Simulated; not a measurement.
**CaS (Oldhamite, Fm-3m): phonons and vibrational spectra**

Wanted: phonon frequencies of CaS (Oldhamite, Fm-3m) and what follows from them.

Method: DFT PBE, scalar-relativistic, plane waves, PAW; PAW set soft_1.

The database entry behind the starting cell differs from later determinations by our own check (0.1 to 0.3 % short, probably kX units), so it need not match the best structure at ambient conditions.

## (1) Set-up

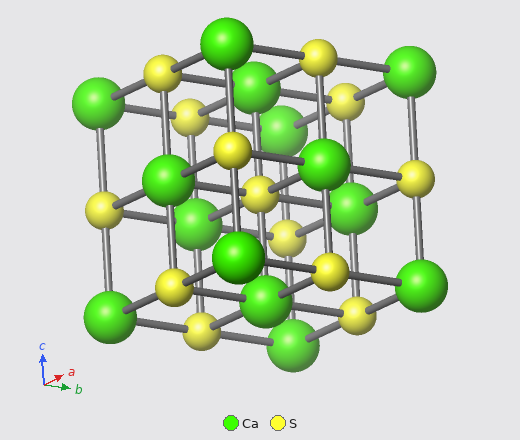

The starting structure, seen from a free direction (calcium green, sulfur yellow). This picture shows the conventional cell, with its axes. Some periodic images of atoms are drawn too.

## (2) Bringing the structure to rest

Harmonic phonons are second derivatives at a point where the forces vanish, and they are wanted at zero stress, so atoms and cell are relaxed first.

File input.yaml:

```yaml
crystal:
  lattice:
    - [0.0, 2.843, 2.843]
    - [2.843, 0.0, 2.843]
    - [2.843, 2.843, 0.0]
  atoms:
    - { symbol: Ca, position: [0.0, 0.0, 0.0] }
    - { symbol: S, position: [0.5, 0.5, 0.5] }
kpoints:
  mp_grid: { grid: [8, 8, 8] }
hamiltonian:
  xc: pbe
  pseudopotentials: { kind: paw, paw: { folder: soft_1 } }
scf:
  occupations: { method: gaussian, width: 0.02 }
output:
  forces: true
  stress: true
  eigenvalues: true
relax:
  adjacent_minimum: "off"
  f_tol: 0.005
  max_steps: 80
  cell: { stress_tol: 0.05 }
```

Started as:

```
dft run input.yaml --threads 4 --pin off --max-ram 10240MiB --backend cpu --events-out ev --progress --plain --runs-dir out
```

Numbers of over 12 decimals in the logs are rounded to 6 here.

What it wrote:

```text
Engine: dft, aarch64-unknown-linux-gnu
Pseudopotentials: kind: paw
Pseudopotential: Ca, paw, valence charge 10, recommended cutoff 420 eV (normal), soft_1/Ca.paw
Pseudopotential: S, paw, valence charge 6, recommended cutoff 420 eV (normal), soft_1/S.paw
Functional definition: PBE
  parameter kappa = 0.804
  parameter beta = 0.066725
  exchange = pbe_x(kappa = kappa, mu = beta*pi^2/3)
  correlation = pbe_c(beta = beta)
Crystal: 2 atoms, lattice volume = 45.958 Å³
Basis set: ecut = 420 eV, 893 PW (Γ), exchange–correlation on 54×54×54 points (8 copies of the dense FFT grid, shifted against one another)
Bands: 12, of which v1, the nominal top of the filled ones, is band 8 counted from 1 (7 counted from 0)
Symmetry: 48 space group operations
Space group: Fm-3m (ITA 225), of the structure as read, at distance tolerance 3.6e-5 Å
k-points: 29 of 512
Non-local potential: Ca, projectors of the file, l = 0: 3, l = 1: 2, l = 2: 2
Non-local potential: S, projectors of the file, l = 0: 2, l = 1: 2, l = 2: 1
PAW form: soft (Blöchl's): semilocal exchange-correlation on the pseudo side does not see the compensation charge
PAW one-centre angular grid: Ca, 110 points (default); XC on 64 Gauss nodes
PAW one-centre angular grid: S, 110 points (default); XC on 64 Gauss nodes
Initial density: superposition of atomic densities (chi_scale 0.1, normalization cell, long waves kept (reshape's long-wave potential 0.00 eV rms))
Initial wavefunctions: pseudopotential atomic-orbital guess
Functional: x = pbe(κ = 0.804, μ = 0.219515), c = pbe(β = 0.066725)
SCF iter   1: F=—  HF=-2723.534388 eV  |F-HF|=—  |Δ(HF+E_count)|=         —  Δρ=3.60e-2  dr2=7.97e-1  ethr=3.10e-3  ⟨swp⟩=8.0  Hψ=2683  notcnv=0
preconditioner: auto → none  [insulator: Δε(μ)=1.700 eV  Ē_g=8.358 eV  σ=0.020 eV  W_gap=1.00  n_scr=14 (ndim 8)  ℏωp=15.5 eV  f_vac=0.000  D(μ)=0.00/eV (n_scr^D=0)  ε∞_Penn≈4.4]
SCF iter   2: F=—  HF=-2723.262450 eV  |F-HF|=—  |Δ(HF+E_count)|=   2.72e-1  Δρ=1.32e-2  dr2=1.06e-1  ethr=3.10e-3  ⟨swp⟩=2.9  Hψ=989  notcnv=0
SCF iter   3: F=—  HF=-2723.257280 eV  |F-HF|=—  |Δ(HF+E_count)|=   5.17e-3  Δρ=6.39e-3  dr2=1.41e-2  ethr=6.63e-4  ⟨swp⟩=2.1  Hψ=573  notcnv=0
SCF iter   4: F=—  HF=-2723.261831 eV  |F-HF|=—  |Δ(HF+E_count)|=   4.55e-3  Δρ=1.77e-3  dr2=1.13e-3  ethr=8.79e-5  ⟨swp⟩=2.6  Hψ=587  notcnv=0
SCF iter   5: F=—  HF=-2723.262584 eV  |F-HF|=—  |Δ(HF+E_count)|=   7.52e-4  Δρ=1.37e-4  dr2=9.29e-6  ethr=7.07e-6  ⟨swp⟩=2.0  Hψ=560  notcnv=0
SCF iter   6: F=—  HF=-2723.262601 eV  |F-HF|=—  |Δ(HF+E_count)|=   1.76e-5  Δρ=4.92e-5  dr2=1.61e-6  ethr=5.81e-8  ⟨swp⟩=2.0  Hψ=551  notcnv=0
SCF iter   7: F=-2723.262600 eV  HF=-2723.262601 eV  |F-HF|=4.53e-8  |Δ(HF+E_count)|=   5.76e-7  Δρ=8.22e-6  dr2=4.98e-8  ethr=6.25e-10  ⟨swp⟩=3.9  Hψ=1693  notcnv=0
SCF 1 converged in 7 iterations: F = -2723.262600 eV  dr2 = 4.98e-8
  greatest PAW one-centre occupation: 0.995 electrons in one spin orbital (limit 2), on the Ca atom at site 0 (counted from 0), in its partial waves of l = 0
relax step   1: F+E_penalty+E_count = -2723.26260046 eV  Δ(F+E_penalty+E_count) = +0.000e0 eV  max|allowed force component| = 5.884e-30 eV/Å  Δτ_max = 0.0000 Å  P = +0.789 GPa  Ω = 45.958 Å³  (7 SCF iters, dr2 threshold 1.00e-7 eV, accepted)
Crystal: 2 atoms, lattice volume = 46.919 Å³
Basis set: ecut = 420 eV, 941 PW (Γ), exchange–correlation on 54×54×54 points (8 copies of the dense FFT grid, shifted against one another)
Initial density: handed on by an earlier stage of this run
Initial wavefunctions: those handed on with the density
iter 1 solved again at ethr=2.61e-6 eV; its pass at ethr=3.10e-3 eV (dr2=4.18e-4 eV) is discarded
SCF iter   1: F=—  HF=-2723.263770 eV  |F-HF|=—  |Δ(HF+E_count)|=         —  Δρ=6.65e-4  dr2=4.33e-4  ethr=2.61e-6  ⟨swp⟩=2.0  Hψ=2878  notcnv=0
preconditioner: auto → none  [insulator: Δε(μ)=2.415 eV  Ē_g=9.215 eV  σ=0.020 eV  W_gap=1.00  n_scr=14 (ndim 8)  ℏωp=15.3 eV  f_vac=0.000  D(μ)=0.00/eV (n_scr^D=0)  ε∞_Penn≈3.8]
SCF iter   2: F=—  HF=-2723.263651 eV  |F-HF|=—  |Δ(HF+E_count)|=   1.19e-4  Δρ=3.67e-4  dr2=7.24e-5  ethr=2.61e-6  ⟨swp⟩=2.0  Hψ=662  notcnv=0
SCF iter   3: F=—  HF=-2723.263662 eV  |F-HF|=—  |Δ(HF+E_count)|=   1.19e-5  Δρ=1.43e-4  dr2=1.02e-5  ethr=4.52e-7  ⟨swp⟩=2.0  Hψ=453  notcnv=0
SCF iter   4: F=—  HF=-2723.263666 eV  |F-HF|=—  |Δ(HF+E_count)|=   3.55e-6  Δρ=2.68e-5  dr2=3.14e-7  ethr=6.36e-8  ⟨swp⟩=2.2  Hψ=487  notcnv=0
SCF iter   5: F=-2723.263666 eV  HF=-2723.263666 eV  |F-HF|=1.24e-8  |Δ(HF+E_count)|=   3.43e-7  Δρ=7.37e-6  dr2=1.30e-8  ethr=1.25e-9  ⟨swp⟩=5.3  Hψ=1660  notcnv=0
SCF 2 converged in 5 iterations: F = -2723.263666 eV  dr2 = 1.30e-8
relax step   2: F+E_penalty+E_count = -2723.26366636 eV  Δ(F+E_penalty+E_count) = -1.066e-3 eV  max|allowed force component| = 3.106e-30 eV/Å  Δτ_max = 0.0000 Å  P = -0.405 GPa  Ω = 46.919 Å³  energy of the carried Pulay correction = -2.325e-5 eV  (5 SCF iters, dr2 threshold 2.00e-7 eV, accepted)
Crystal: 2 atoms, lattice volume = 46.588 Å³
iter 1 solved again at ethr=3.07e-7 eV; its pass at ethr=3.10e-3 eV (dr2=4.92e-5 eV) is discarded
SCF iter   1: F=—  HF=-2723.264108 eV  |F-HF|=—  |Δ(HF+E_count)|=         —  Δρ=2.29e-4  dr2=5.11e-5  ethr=3.07e-7  ⟨swp⟩=2.0  Hψ=2845  notcnv=0
preconditioner: auto → none  [insulator: Δε(μ)=2.374 eV  Ē_g=9.215 eV  σ=0.020 eV  W_gap=1.00  n_scr=14 (ndim 8)  ℏωp=15.4 eV  f_vac=0.000  D(μ)=0.00/eV (n_scr^D=0)  ε∞_Penn≈3.8]
SCF iter   2: F=—  HF=-2723.264104 eV  |F-HF|=—  |Δ(HF+E_count)|=   4.33e-6  Δρ=1.26e-4  dr2=8.34e-6  ethr=3.07e-7  ⟨swp⟩=2.0  Hψ=548  notcnv=0
SCF iter   3: F=—  HF=-2723.264103 eV  |F-HF|=—  |Δ(HF+E_count)|=   2.57e-7  Δρ=4.87e-5  dr2=1.16e-6  ethr=5.21e-8  ⟨swp⟩=2.0  Hψ=453  notcnv=0
SCF iter   4: F=-2723.264104 eV  HF=-2723.264104 eV  |F-HF|=2.86e-8  |Δ(HF+E_count)|=   3.36e-7  Δρ=9.24e-6  dr2=3.53e-8  ethr=1.25e-9  ⟨swp⟩=6.4  Hψ=1822  notcnv=0
SCF 3 converged in 4 iterations: F = -2723.264104 eV  dr2 = 3.53e-8
relax step   3: F+E_penalty+E_count = -2723.26410363 eV  Δ(F+E_penalty+E_count) = -4.373e-4 eV  max|allowed force component| = 2.194e-30 eV/Å  Δτ_max = 0.0000 Å  P = -0.008 GPa  Ω = 46.588 Å³  energy of the carried Pulay correction = -1.530e-5 eV  (4 SCF iters, dr2 threshold 2.00e-7 eV, accepted)
Initial wavefunctions: pseudopotential atomic-orbital guess (no wavefunctions were taken with the density)
iter 1 solved again at ethr=1.56e-6 eV; its pass at ethr=3.10e-3 eV (dr2=2.50e-4 eV) is discarded
SCF iter   1: F=—  HF=-2723.264108 eV  |F-HF|=—  |Δ(HF+E_count)|=         —  Δρ=1.58e-5  dr2=6.00e-8  ethr=1.56e-6  ⟨swp⟩=2.7  Hψ=3563  notcnv=0
eigensolver tolerance schedule: the retry pair's looser diagonalisation over-reported the residual by 4169.08 of it (diagonalisation noise at an unbounded share of the residual, at the tolerance the schedule requests for it); recorded, not acted on — ethr = c·dr2/N_el stays at c = 1.0e-1
preconditioner: auto → none  [insulator: Δε(μ)=2.381 eV  Ē_g=9.222 eV  σ=0.020 eV  W_gap=1.00  n_scr=14 (ndim 8)  ℏωp=15.4 eV  f_vac=0.000  D(μ)=0.00/eV (n_scr^D=0)  ε∞_Penn≈3.8]
SCF iter   2: F=—  HF=-2723.264119 eV  |F-HF|=—  |Δ(HF+E_count)|=   1.08e-5  Δρ=8.57e-6  dr2=1.96e-8  ethr=3.75e-10  ⟨swp⟩=3.0  Hψ=652  notcnv=0
SCF iter   3: F=—  HF=-2723.264119 eV  |F-HF|=—  |Δ(HF+E_count)|=   1.58e-7  Δρ=4.40e-6  dr2=3.39e-9  ethr=1.22e-10  ⟨swp⟩=2.0  Hψ=451  notcnv=0
SCF iter   4: F=—  HF=-2723.264119 eV  |F-HF|=—  |Δ(HF+E_count)|=   7.12e-8  Δρ=1.75e-6  dr2=9.23e-10  ethr=2.12e-11  ⟨swp⟩=2.5  Hψ=520  notcnv=0
SCF iter   5: F=—  HF=-2723.264119 eV  |F-HF|=—  |Δ(HF+E_count)|=   1.11e-8  Δρ=5.78e-7  dr2=2.13e-10  ethr=5.77e-12  ⟨swp⟩=2.1  Hψ=438  notcnv=0
SCF iter   6: F=-2723.264119 eV  HF=-2723.264119 eV  |F-HF|=1.09e-11  |Δ(HF+E_count)|=  2.69e-10  Δρ=1.53e-7  dr2=1.62e-11  ethr=1.00e-12  ⟨swp⟩=4.9  Hψ=1559  notcnv=0
SCF 4 converged in 6 iterations: F = -2723.264119 eV  dr2 = 1.62e-11
relax step   4: F+E_penalty+E_count = -2723.26411942 eV  Δ(F+E_penalty+E_count) = -1.579e-5 eV  max|allowed force component| = 1.693e-30 eV/Å  Δτ_max = 0.0000 Å  P = -0.008 GPa  Ω = 46.588 Å³  stress off target by 8.18e-3 GPa  SCF on the basis re-selected at this cell (its energy is not comparable with the rows above)  (6 SCF iters)
basis re-selected at this cell: Δ(F+E_penalty+E_count) = -1.579e-5 eV, ΔP = +0.000 GPa vs the last step (what re-selecting the basis moved, of the pressure what is left beyond the Pulay correction that the steps carried, after the strain that the cell walked since its last selection, with what the two solves' SCF thresholds leave and, on support functions, any second-order correction that the steps lacked; it is no m [...]
SCF converged after 6 iterations
Free energy (F): -2723.264119 eV
Harris-Foulkes:  -2723.264119 eV  (|F-HF|=1.09e-11)
Internal energy: -2723.264119 eV  (E = F + TS)
E sigma→0 (E₀):  -2723.264119 eV
Fermi energy:    7.082682 eV
--- Per-component energies (eV) ---
  E_band       = -135.979946
  E_kinetic    = 361.106986
  E_local      = -835.147477  (includes V_loc(G=0)·N_el)
  E_nonlocal   = 124.161532
  E_hartree    = 269.589264
  E_xc         = -218.403382
  E_vxc        = -243.556813  (∫ρ·V_xc dr)
  E_paw        = -1473.764580  (= ΣΔE_a)
  E_vpaw       = -81.722671  (= ΣTr[D̂ρ^β])
  E_aug_tail   = -0.000005  (compensation charges beyond the density's cutoff)
  E_ewald      = -950.806458
  E_smearing   = -0.000000  (= −TS)
  E_closure    = -0.000000  (closes the sum)
  Σ components = -2723.264119   (vs F -2723.264119, Δ=0.00e0)
--- Forces (eV/Å), atoms counted from 1 ---
  atom   1  Ca    -0.00000000     0.00000000    -0.00000000
  atom   2  S      0.00000000     0.00000000    -0.00000000
  max |Σ_I F_I| component: 2.40e-30 eV/Å
--- Stress (GPa, compression-positive) ---
       -0.008181      -0.000000      -0.000000
       -0.000000      -0.008181      -0.000000
       -0.000000      -0.000000      -0.008181
  P = ⅓ Tr σ = -0.0082 GPa (-0.082 kbar)
--- Band table (eV; the first three rows and the last of 29) ---
  k-point 0: bands = [... 4 lower, -5.3989, 5.8924, 5.8924, 5.8924, 9.9906, 10.0563, 10.0563, 10.0563]
  k-point 1: bands = [... 4 lower, -5.2941, 5.2392, 5.6724, 5.6724, 10.0422, 10.2811, 10.2811, 10.7650]
  k-point 2: bands = [... 4 lower, -5.0284, 4.0888, 5.2378, 5.2378, 10.1677, 10.8515, 10.8515, 12.0342]
  k-point 28: bands = [... 4 lower, -4.6749, 4.1293, 4.1293, 4.3645, 10.7058, 10.7058, 11.8554, 12.2725]
--- Relaxed structure (3 steps of the walk, 3 accepted, 1 SCFs on fresh bases) ---
  F+E_penalty+E_count = -2723.26411942 eV   max|allowed force component| = 1.693e-30 eV/Å   (the final SCF, on the basis selected at the relaxed cell)
  cell:  # Å, volume = 46.5883 Å³
    - [0, 2.855940, 2.855940]
    - [2.855940, 0, 2.855940]
    - [2.855940, 2.855940, 0]
  atoms:
    - { symbol: Ca, position: [0, 0, 0] }
    - { symbol: S, position: [0.5, 0.5, 0.5] }
```

Wall time 1.6 s (4 threads of Arm Neoverse V1, shared host); peak memory 0.3 GiB.

Step by step:

```
step  energy less that of the first step (eV)  largest force component (eV/Å)  pressure (GPa)  volume (Å³)
   1                                   0.0000                          0.0000            0.79        45.96
   2                                  -0.0011                          0.0000           -0.41        46.92
   3                                  -0.0015                          0.0000           -0.01        46.59
  4*                                  -0.0015                          0.0000           -0.01        46.59
```

Relaxation steps marked * repeat the geometry before them on a plane-wave basis chosen anew for their cell, so energy and pressure can jump there.

The run keeps the 48 symmetry operations that it works with, so distortions that break them were not tested.

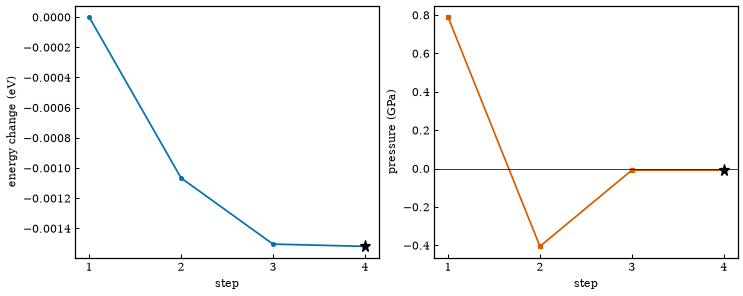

Energy and pressure along the relaxation. Stars mark steps on a basis chosen anew.

```
conventional cell, symmetrised  before  after  change
                         a (Å)   5.686  5.712  +0.5 %
                         b (Å)   5.686  5.712  +0.5 %
                         c (Å)   5.686  5.712  +0.5 %
              volume (Å³/atom)   22.98  23.29  +1.4 %
```

The relaxed structure:

```xyz
2
Lattice="0.0000 2.8559 2.8559 2.8559 0.0000 2.8559 2.8559 2.8559 0.0000" Properties=species:S:1:pos:R:3 pbc="T T T"
Ca    0.0000    0.0000    0.0000
S     2.8559    2.8559    2.8559
```

Numbers from this step:

| Quantity | Value |
| --- | --- |
| pressure | -0.008181 GPa |
| gap on the k-mesh | 2.381 eV |
| volume per atom | 23.29 Å³ |
| direct gap on mesh | 3.181 eV |

In this step the volume went from 22.98 to 23.29 Å³/atom.

## (3) Tight relaxation

Phonons need a cell at rest on their own settings, so the relaxation is repeated with tight tolerances on forces and stress on the k mesh and occupations of the first response run.

input.yaml, the sections that differ from step 2:

```yaml
crystal:
  lattice:
    - [0.0, 2.8559400276, 2.8559400276]
    - [2.8559400276, 0.0, 2.8559400276]
    - [2.8559400276, 2.8559400276, 0.0]
  atoms:
    - { symbol: Ca, position: [0.0, 0.0, 0.0] }
    - { symbol: S, position: [0.5, 0.5, 0.5] }
scf:
  occupations: { method: fixed }
relax:
  adjacent_minimum: "off"
  f_tol: 0.001
  max_steps: 60
  cell: { stress_tol: 0.01 }
# kpoints, hamiltonian, output: as in step 2
```

What it wrote:

```text
[...]
Crystal: 2 atoms, lattice volume = 46.588 Å³
Basis set: ecut = 420 eV, 941 PW (Γ), exchange–correlation on 54×54×54 points (8 copies of the dense FFT grid, shifted against one another)
Bands: 12, of which v1, the nominal top of the filled ones, is band 8 counted from 1 (7 counted from 0)
Symmetry: 48 space group operations
[...]
k-points: 29 of 512
[...]
k-point 28: bands = [... 4 lower, -4.6749, 4.1293, 4.1293, 4.3645, 10.7058, 10.7058, 11.8554, 12.2725]
--- Relaxed structure (1 steps of the walk, 1 accepted, 1 SCFs on fresh bases) ---
[...]
cell:  # Å, volume = 46.5883 Å³
    - [0.0, 2.8559400276, 2.8559400276]
    - [2.8559400276, 0.0, 2.8559400276]
    - [2.8559400276, 2.8559400276, 0.0]
  atoms:
    - { symbol: Ca, position: [0.0, 0.0, 0.0] }
    - { symbol: S, position: [0.500000, 0.500000, 0.500000] }
[key lines of the parts left out:]
SCF converged after 6 iterations
Free energy (F): -2723.264119 eV
Fermi energy:    5.892362 eV
P = ⅓ Tr σ = -0.0082 GPa (-0.082 kbar)
```

Run time: 0.93 s. Hardware: 4 threads; peak memory 0.29 GiB; 2.9 s of CPU time.

Little changed from the start: no atom moved by 0.005 Å and no cell edge by 0.1 %.

Numbers from this step:

```yaml
pressure: -0.008183 GPa
```

The forces vanish by symmetry and the pressure is -0.008 GPa, within the tolerances set. The cell now holds 23.29 Å³/atom.

(Continued in part 2 of 3.)

[Logs are printed without paths, hosts, clocks, repeated set-up lines and the standing remarks that a program may print on its own settings, such as how far it seeks lower states.]

[Hosts, paths, dates, database ids (printed as entryN), source tags and the programs' standing remarks are cut or masked in the printed files.]
